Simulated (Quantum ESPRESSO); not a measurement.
## PbSe: pressure against volume, fitted and tested on a withheld row

System: PbSe, 1 Pb and 1 Se in the cell, space group Fm-3m. From the study “PbSe (Fm-3m): a volume series of phonon spectra”.

Method: DFT LDA, scalar-relativistic, plane waves, GBRV ultrasoft pseudopotentials (Quantum ESPRESSO 7.5). Settings shared by all rows: cutoff 40 Ry, 10×10×10 k-mesh, Gaussian occupations, smearing width 0.002 Ry, SCF threshold 1.00e-12 Ry. Imaginary modes appear at V/V0 = 1.015, 1.03 and 1.05, so too few stable volumes remain for a free-energy fit. The supercell is 7.1 Å across at its narrowest and was not tested against a larger one: only its own wavevectors are exact, and acoustic branches between them, with the entropy at low temperature, can be off. The gap is near zero in part of this series and the runs use smearing, so partly filled states at the band edge can make or hide a soft mode on these k-meshes; denser meshes were not tried.

Each row is one run; the cell is scaled evenly and the fractional positions agree within 0.0002.

Computed values, one withheld (times on 8 MPI ranks of Arm Neoverse V1, shared host):

```csv
volume (Å³/atom),pressure (GPa),time
26.667,1.850,5.7 s
27.079,0.886,5.9 s
27.491,0.010,6.7 s
27.904,-0.827,6.7 s
28.316,-1.608,6.4 s
28.866,?,6 s
```

Q: Fit the rows given and predict the pressure at volume = 28.866 Å³/atom.

**Law.** The bulk modulus is B = −dP/d ln V, and it changes with volume, so the pressure is fitted as a parabola in u = ln(V/27.904). In symbols, P = c0 + c1 u + c2 u², with pressure in GPa.

**Fit.** Least squares on 5 rows gives c0 = -0.82946, c1 = -54.4465 and c2 = 100.671.

```csv
volume (Å³/atom),u,computed,fit,computed − fit
26.667,-0.045343,1.850,1.8463,0.0037
27.079,-0.030012,0.886,0.8952,-0.0092
27.491,-0.014911,0.010,0.0048,0.0052
27.904,0,-0.827,-0.8295,0.0025
28.316,0.014657,-1.608,-1.6059,-0.0021
```

At V = 27.904, where u = 0, the slope gives B = −dP/d ln V = 54.4 GPa. The fit crosses zero pressure at u = -0.0148, V = 27.49 Å³/atom.

**Prediction.** At volume = 28.866 Å³/atom, u = 0.033894, so the law predicts -2.5592 GPa. The computed value is -2.556 GPa, 0.0032 above the prediction (0.1 % of it). The row lies beyond the fitted rows, so this is an extrapolation. The miss is smaller than the rms residual of the fit, 0.0052.

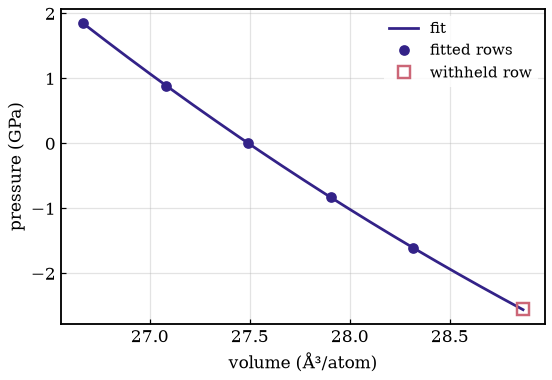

The rows, the fitted law and the withheld row.

[Logs are printed without paths, hosts, clocks, repeated set-up lines and the standing remarks that a program may print on its own settings, such as how far it seeks lower states.]

[Hosts, paths, dates, database ids (printed as entryN), source tags and the programs' standing remarks are cut or masked in the printed files.]

[A step with changed settings may run another functional than the one named; its input shows which.]
